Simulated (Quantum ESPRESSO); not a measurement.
# TiTe2 (P-3m1): a volume series of phonon spectra, part 2 of 8

Wanted: mode Grüneisen parameters of TiTe2 and a free-energy fit over volumes.

Quantum ESPRESSO 7.5; DFT PBE, scalar-relativistic, plane waves, GBRV ultrasoft pseudopotentials.

So far. Step 2 (Probe on a coarse mesh): The start is under 0.90 GPa at this level and looks like a metal on this mesh.

### Step 3. Finding the static equilibrium

The vibrations must be taken about the equilibrium of this functional, not about the starting cell, so the structure is relaxed.

Contents of relax.in:

```
&CONTROL
  calculation   = 'vc-relax'
  prefix        = 'x'
  outdir        = './tmp'
  pseudo_dir    = './pseudo'
  tprnfor       = .true.
  tstress       = .true.
  forc_conv_thr = 2.0d-05
  etot_conv_thr = 1.0d-07
  nstep         = 40
/
&SYSTEM
  ibrav       = 0
  nat         = 3
  ntyp        = 2
  ecutwfc     = 40.0
  ecutrho     = 240.0
  occupations = 'smearing'
  smearing    = 'mv'
  degauss     = 0.02
/
&ELECTRONS
  conv_thr         = 1.0d-11
  mixing_beta      = 0.7
  electron_maxstep = 100
/
&IONS
/
&CELL
  press_conv_thr = 0.1
/
ATOMIC_SPECIES
 Ti     47.8670  Ti.upf
 Te    127.6000  Te.upf
CELL_PARAMETERS angstrom
     3.777000000    0.000000000    0.000000000
    -1.888500000    3.270977950    0.000000000
     0.000000000    0.000000000    6.498000000
ATOMIC_POSITIONS crystal
 Ti     0.000000000   0.000000000   0.000000000
 Te     0.666666667   0.333333333   0.262800000
 Te     0.333333333   0.666666667   0.737200000
K_POINTS automatic
 12 12 6 0 0 0
```

Launch:

```console
$ OMP_NUM_THREADS=1 mpirun -n 8 pw.x -nk 8 -in relax.in > relax.out
```

Output:

```text
[banner, memory and clock lines left out]
Program PWSCF v.7.5

     Message from routine setup:
     using ibrav=0 with symmetry is DISCOURAGED, use correct ibrav instead

     G-vector sticks info

     bravais-lattice index     =            0
     lattice parameter (alat)  =       7.1375  a.u.
     unit-cell volume          =     541.7525 (a.u.)^3
     number of atoms/cell      =            3
     number of atomic types    =            2
     number of electrons       =        24.00
     number of Kohn-Sham states=           16
     kinetic-energy cutoff     =      40.0000  Ry
     charge density cutoff     =     240.0000  Ry
     scf convergence threshold =      1.0E-11
     mixing beta               =       0.7000
     number of iterations used =            8  plain     mixing
     energy convergence thresh.=      1.0E-07
     force convergence thresh. =      2.0E-05
     press convergence thresh. =      1.0E-01
     Exchange-correlation= SLA  PW   PBE  PBE
                           (   1   4   3   4   0   0   0)
     nstep                     =           40

     celldm(1)=   7.137496  celldm(2)=   0.000000  celldm(3)=   0.000000
     celldm(4)=   0.000000  celldm(5)=   0.000000  celldm(6)=   0.000000

     crystal axes: (cart. coord. in units of alat)
               a(1) = (   1.000000   0.000000   0.000000 )
               a(2) = (  -0.500000   0.866025   0.000000 )
               a(3) = (   0.000000   0.000000   1.720413 )

     reciprocal axes: (cart. coord. in units 2 pi/alat)
               b(1) = (  1.000000  0.577350 -0.000000 )
               b(2) = (  0.000000  1.154701  0.000000 )
               b(3) = (  0.000000 -0.000000  0.581256 )

     PseudoPot. # 1 for Ti read from file:
     ./pseudo/Ti.upf
     Pseudo is Ultrasoft + core correction, Zval = 12.0
     Using radial grid of  851 points,  6 beta functions with:
                l(1) =   0
                l(2) =   0
                l(3) =   1
                l(4) =   1
                l(5) =   2
                l(6) =   2
     Q(r) pseudized with  6 coefficients,  rinner =    1.000   1.000   1.000
                                                       1.000   1.000

     PseudoPot. # 2 for Te read from file:
     ./pseudo/Te.upf
     Pseudo is Ultrasoft + core correction, Zval =  6.0
     Using radial grid of  891 points,  5 beta functions with:
                l(1) =   0
                l(2) =   0
                l(3) =   1
                l(4) =   1
                l(5) =   2
     Q(r) pseudized with  6 coefficients,  rinner =    1.800   1.800   1.800
                                                       1.800   1.800

     atomic species   valence    mass     pseudopotential
     Ti               12.00    47.86700     Ti( 1.00)
     Te                6.00   127.60000     Te( 1.00)

     12 Sym. Ops., with inversion, found

   Cartesian axes

     site n.     atom                  positions (alat units)
         1        Ti     tau(   1) = (   0.0000000   0.0000000   0.0000000  )
         2        Te     tau(   2) = (   0.5000000   0.2886751   0.4521245  )
         3        Te     tau(   3) = (  -0.0000000   0.5773503   1.2682885  )

     number of k points=   100  Marzari-Vanderbilt smearing, width (Ry)=  0.0200

     Number of k-points >= 100: set verbosity='high' to print them.

     Dense  grid:    34075 G-vectors     FFT dimensions: (  36,  36,  64)

     Smooth grid:    18571 G-vectors     FFT dimensions: (  30,  30,  50)

     Check: negative core charge=   -0.000001

     Initial potential from superposition of free atoms

     starting charge      22.9995, renormalised to      24.0000

     negative rho (up, down):  1.537E-03 0.000E+00
     Starting wfcs are   18 randomized atomic wfcs

     per-process dynamical memory:    35.8 Mb

     Self-consistent Calculation

     iteration #  1     ecut=    40.00 Ry     beta= 0.70
     Davidson diagonalization with overlap
     ethr =  1.00E-02,  avg # of iterations =  2.0

     negative rho (up, down):  9.735E-04 0.000E+00

     total energy              =    -171.84662939 Ry
     estimated scf accuracy    <       0.81599213 Ry

     iteration #  2     ecut=    40.00 Ry     beta= 0.70
     Davidson diagonalization with overlap
     ethr =  3.40E-03,  avg # of iterations =  5.2

     negative rho (up, down):  1.161E-03 0.000E+00

     total energy              =    -171.85954191 Ry
     estimated scf accuracy    <       6.19551381 Ry

     iteration #  3     ecut=    40.00 Ry     beta= 0.70
     Davidson diagonalization with overlap
     ethr =  3.40E-03,  avg # of iterations =  5.2

     negative rho (up, down):  1.185E-03 0.000E+00

     total energy              =    -172.39789839 Ry
     estimated scf accuracy    <       0.24494170 Ry

     iteration #  4     ecut=    40.00 Ry     beta= 0.70
     Davidson diagonalization with overlap
     ethr =  1.02E-03,  avg # of iterations =  3.1

     negative rho (up, down):  1.204E-03 0.000E+00

     total energy              =    -172.38423754 Ry
     estimated scf accuracy    <       0.10670935 Ry

     iteration #  5     ecut=    40.00 Ry     beta= 0.70
     Davidson diagonalization with overlap
     ethr =  4.45E-04,  avg # of iterations =  4.4

     negative rho (up, down):  1.155E-03 0.000E+00

     total energy              =    -172.40044785 Ry
     estimated scf accuracy    <       0.00949422 Ry

     iteration #  6     ecut=    40.00 Ry     beta= 0.70
     Davidson diagonalization with overlap
     ethr =  3.96E-05,  avg # of iterations =  4.1

     negative rho (up, down):  1.161E-03 0.000E+00

     total energy              =    -172.40277969 Ry
     estimated scf accuracy    <       0.00277071 Ry

     iteration #  7     ecut=    40.00 Ry     beta= 0.70
     Davidson diagonalization with overlap
     ethr =  1.15E-05,  avg # of iterations =  2.1

     negative rho (up, down):  1.166E-03 0.000E+00

     total energy              =    -172.40296283 Ry
     estimated scf accuracy    <       0.00019965 Ry

     iteration #  8     ecut=    40.00 Ry     beta= 0.70
     Davidson diagonalization with overlap
     ethr =  8.32E-07,  avg # of iterations =  4.3

     negative rho (up, down):  1.167E-03 0.000E+00

     total energy              =    -172.40301904 Ry
     estimated scf accuracy    <       0.00000542 Ry

     iteration #  9     ecut=    40.00 Ry     beta= 0.70
     Davidson diagonalization with overlap
     ethr =  2.26E-08,  avg # of iterations =  4.0

     negative rho (up, down):  1.167E-03 0.000E+00

     total energy              =    -172.40302045 Ry
     estimated scf accuracy    <       0.00000565 Ry

[...]
-0.000000000  -0.000000000   6.821277665

ATOMIC_POSITIONS (crystal)
Ti              -0.0000000000        0.0000000000       -0.0000000000
Te               0.6666666670        0.3333333330        0.2530329552
Te               0.3333333330        0.6666666670        0.7469670448
End final coordinates

     Writing config-only to output data dir ./tmp/x.save/ :
     XML data file

     Final scf calculation at the relaxed structure.
     The G-vectors are recalculated for the final unit cell
     Results may differ from those at the preceding step.

     G-vector sticks info

     bravais-lattice index     =            0
     lattice parameter (alat)  =       7.1375  a.u.
     unit-cell volume          =     568.7990 (a.u.)^3
     number of atoms/cell      =            3
     number of atomic types    =            2
     number of electrons       =        24.00
     number of Kohn-Sham states=           16
     kinetic-energy cutoff     =      40.0000  Ry
     charge density cutoff     =     240.0000  Ry
     scf convergence threshold =      1.0E-13
     mixing beta               =       0.7000
     number of iterations used =            8  plain     mixing
     press convergence thresh. =      1.0E-01
     Exchange-correlation= SLA  PW   PBE  PBE
                           (   1   4   3   4   0   0   0)

     celldm(1)=   7.137496  celldm(2)=   0.000000  celldm(3)=   0.000000
     celldm(4)=   0.000000  celldm(5)=   0.000000  celldm(6)=   0.000000

     crystal axes: (cart. coord. in units of alat)
               a(1) = (   1.000083   0.000000  -0.000000 )
               a(2) = (  -0.500041   0.866097  -0.000000 )
               a(3) = (  -0.000000  -0.000000   1.806004 )

     reciprocal axes: (cart. coord. in units 2 pi/alat)
               b(1) = (  0.999917  0.577302  0.000000 )
               b(2) = ( -0.000000  1.154605  0.000000 )
               b(3) = (  0.000000  0.000000  0.553709 )

     PseudoPot. # 1 for Ti read from file:
     ./pseudo/Ti.upf
     Pseudo is Ultrasoft + core correction, Zval = 12.0
     Using radial grid of  851 points,  6 beta functions with:
                l(1) =   0
                l(2) =   0
                l(3) =   1
                l(4) =   1
                l(5) =   2
                l(6) =   2
     Q(r) pseudized with  6 coefficients,  rinner =    1.000   1.000   1.000
                                                       1.000   1.000

     PseudoPot. # 2 for Te read from file:
     ./pseudo/Te.upf
     Pseudo is Ultrasoft + core correction, Zval =  6.0
     Using radial grid of  891 points,  5 beta functions with:
                l(1) =   0
                l(2) =   0
                l(3) =   1
                l(4) =   1
                l(5) =   2
     Q(r) pseudized with  6 coefficients,  rinner =    1.800   1.800   1.800
                                                       1.800   1.800

     atomic species   valence    mass     pseudopotential
     Ti               12.00    47.86700     Ti( 1.00)
     Te                6.00   127.60000     Te( 1.00)

     12 Sym. Ops., with inversion, found

   Cartesian axes

     site n.     atom                  positions (alat units)
         1        Ti     tau(   1) = (  -0.0000000   0.0000000   0.0000000  )
         2        Te     tau(   2) = (   0.5000414   0.2886990   0.4569786  )
         3        Te     tau(   3) = (  -0.0000000   0.5773981   1.3490256  )

     number of k points=   100  Marzari-Vanderbilt smearing, width (Ry)=  0.0200

     Number of k-points >= 100: set verbosity='high' to print them.

     Dense  grid:    35829 G-vectors     FFT dimensions: (  36,  36,  64)

     Smooth grid:    19425 G-vectors     FFT dimensions: (  30,  30,  54)

     Check: negative core charge=   -0.000001

     Initial potential from superposition of free atoms

     starting charge      22.9995, renormalised to      24.0000

[...]
Starting wfcs are   18 randomized atomic wfcs

     per-process dynamical memory:    47.2 Mb

     Self-consistent Calculation

[...]
total energy              =    -172.40402843 Ry
[...]
iteration #  9     ecut=    40.00 Ry     beta= 0.70
     Davidson diagonalization with overlap
     ethr =  7.72E-09,  avg # of iterations =  3.8

[...]
total energy              =    -172.40402898 Ry
     estimated scf accuracy    <       0.00000077 Ry

     iteration # 10     ecut=    40.00 Ry     beta= 0.70
     Davidson diagonalization with overlap
     ethr =  3.22E-09,  avg # of iterations =  1.6

[...]
total energy              =    -172.40402906 Ry
     estimated scf accuracy    <       0.00000003 Ry

     iteration # 11     ecut=    40.00 Ry     beta= 0.70
     Davidson diagonalization with overlap
     ethr =  1.11E-10,  avg # of iterations =  4.6

     negative rho (up, down):  1.228E-03 0.000E+00

     total energy              =    -172.40402908 Ry
     estimated scf accuracy    <          1.1E-09 Ry

     iteration # 12     ecut=    40.00 Ry     beta= 0.70
     Davidson diagonalization with overlap
     ethr =  4.74E-12,  avg # of iterations =  3.8

     negative rho (up, down):  1.228E-03 0.000E+00

     total energy              =    -172.40402908 Ry
     estimated scf accuracy    <          2.4E-10 Ry

     iteration # 13     ecut=    40.00 Ry     beta= 0.70
     Davidson diagonalization with overlap
     ethr =  9.86E-13,  avg # of iterations =  2.7

     negative rho (up, down):  1.228E-03 0.000E+00

     total energy              =    -172.40402908 Ry
     estimated scf accuracy    <          1.6E-11 Ry

     iteration # 14     ecut=    40.00 Ry     beta= 0.70
     Davidson diagonalization with overlap
     ethr =  1.00E-13,  avg # of iterations =  3.4

     negative rho (up, down):  1.228E-03 0.000E+00

     total energy              =    -172.40402908 Ry
     estimated scf accuracy    <          2.8E-12 Ry

     iteration # 15     ecut=    40.00 Ry     beta= 0.70
     Davidson diagonalization with overlap
     ethr =  1.00E-13,  avg # of iterations =  1.0

     negative rho (up, down):  1.228E-03 0.000E+00

     total energy              =    -172.40402908 Ry
     estimated scf accuracy    <          2.7E-13 Ry

     iteration # 16     ecut=    40.00 Ry     beta= 0.70
     Davidson diagonalization with overlap
     ethr =  1.00E-13,  avg # of iterations =  1.0

     negative rho (up, down):  1.228E-03 0.000E+00

     End of self-consistent calculation

     Number of k-points >= 100: set verbosity='high' to print the bands.

     the Fermi energy is     7.3454 ev

!    total energy              =    -172.40402908 Ry
     estimated scf accuracy    <          3.0E-15 Ry
     smearing contrib. (-TS)   =      -0.00045103 Ry
     internal energy E=F+TS    =    -172.40357805 Ry

     The total energy is F=E-TS. E is the sum of the following terms:
     one-electron contribution =     -88.82280228 Ry
     hartree contribution      =      51.72652187 Ry
     xc contribution           =     -46.93723546 Ry
     ewald contribution        =     -88.37006218 Ry

     convergence has been achieved in  16 iterations

     negative rho (up, down):  1.228E-03 0.000E+00

     Forces acting on atoms (cartesian axes, Ry/au):

     atom    1 type  1   force =     0.00000000   -0.00000000    0.00000000
     atom    2 type  2   force =     0.00000000   -0.00000000    0.00000562
     atom    3 type  2   force =    -0.00000000   -0.00000000   -0.00000562

     Total force =     0.000008     Total SCF correction =     0.000000

     Computing stress (Cartesian axis) and pressure

     negative rho (up, down):  1.228E-03 0.000E+00
          total   stress  (Ry/bohr**3)                   (kbar)     P=       -0.03
  -0.00000025   0.00000000  -0.00000000           -0.04        0.00       -0.00
   0.00000000  -0.00000025  -0.00000000            0.00       -0.04       -0.00
   0.00000000   0.00000000  -0.00000014            0.00        0.00       -0.02

     XML data file, charge density, pseudopotentials, collected wavefunctions
```

It took 2.2 min on 8 MPI ranks of Arm Neoverse V2, shared host; 18 min of CPU time.

Relaxation path:

```
step  energy less that of the first step (eV)  largest force (eV/Å)  volume (Å³)
   1                                   0.0000                0.0420        80.28
   2                                  -0.0024                0.0152        80.69
   3                                  -0.0044                0.0784        81.24
   4                                  -0.0056                0.1189        81.76
   5                                  -0.0070                0.1349        82.28
   6                                  -0.0092                0.1265        82.95
   7                                  -0.0120                0.0766        83.81
   8                                  -0.0133                0.0092        84.37
   9                                  -0.0134                0.0118        84.43
  10                                  -0.0135                0.0182        84.38
  11                                  -0.0136                0.0186        84.27
  12                                  -0.0136                0.0107        84.19
  13                                  -0.0136                0.0035        84.20
  14                                  -0.0136                0.0002        84.25
  15                                  -0.0136                0.0005        84.28
  16                                  -0.0136                0.0001        84.29
  17                                  -0.0137                0.0001        84.29
```

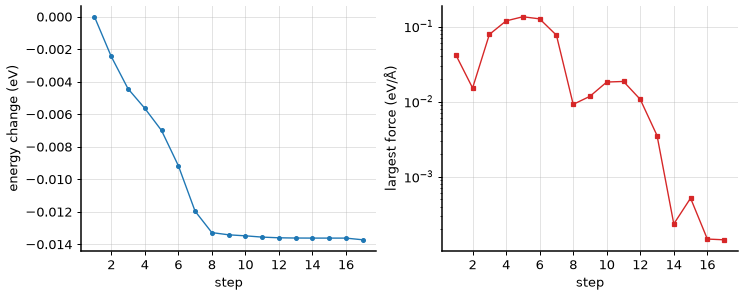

Energy and largest force along the relaxation.

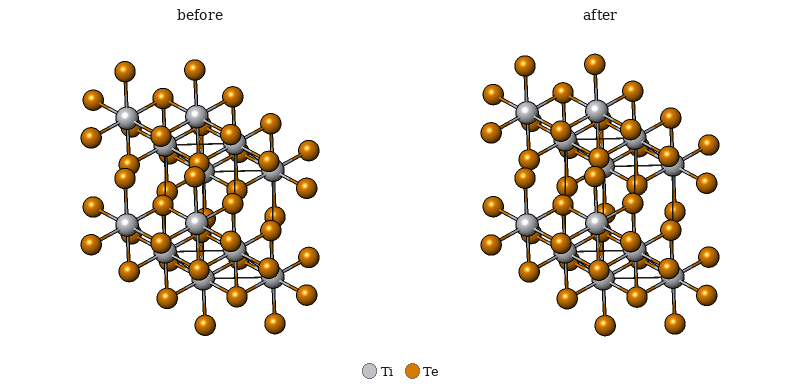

Before and after, at one scale.

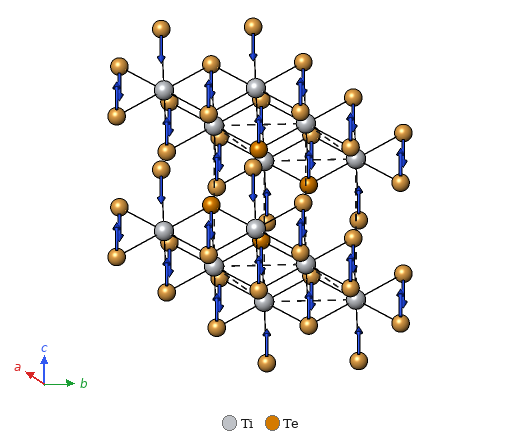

Displacements in the relaxation, exaggerated, measured against the changing cell; the longest in the cell stands for 0.07 Å. 2×1×1 cells are drawn. Some periodic images of atoms are drawn too.

```
conventional cell, symmetrised  before  after  change
                         a (Å)   3.777  3.777  +0.0 %
                         b (Å)   3.777  3.777  +0.0 %
                         c (Å)   6.498  6.821  +5.0 %
              volume (Å³/atom)   26.76  28.10  +5.0 %
```

The atoms that moved most (Å, as changes of fractional coordinates times the final cell):

```
atom     dx     dy      dz  length
 Te3  0.000  0.000   0.067   0.067
 Te2  0.000  0.000  -0.067   0.067
```

The relaxed structure:

```
CELL_PARAMETERS angstrom
3.77731 0.00000 0.00000
-1.88866 3.27125 0.00000
0.00000 0.00000 6.82128
ATOMIC_POSITIONS crystal
Ti 0.00000 0.00000 0.00000
Te 0.66667 0.33333 0.25303
Te 0.33333 0.66667 0.74697
```

This step gave:

| Item | Value |
| --- | --- |
| volume per atom | 28.10 Å³ |
| pressure | -0.003333 GPa |

After the last step pw.x solved the final cell once more on a basis chosen for it, which moves the energy without moving the atoms.

[end of part 2 of 8]

[Logs are printed without paths, hosts, clocks, repeated set-up lines and the standing remarks that a program may print on its own settings, such as how far it seeks lower states.]

[Hosts, paths, dates, database ids (printed as entryN), source tags and the programs' standing remarks are cut or masked in the printed files.]

[A step with changed settings may run another functional than the one named; its input shows which.]

[Pressures of single members of a volume series are the stress at the run's cutoff; with an incomplete basis they can lie off −dE/dV of the same runs, and they are not shown converged.]
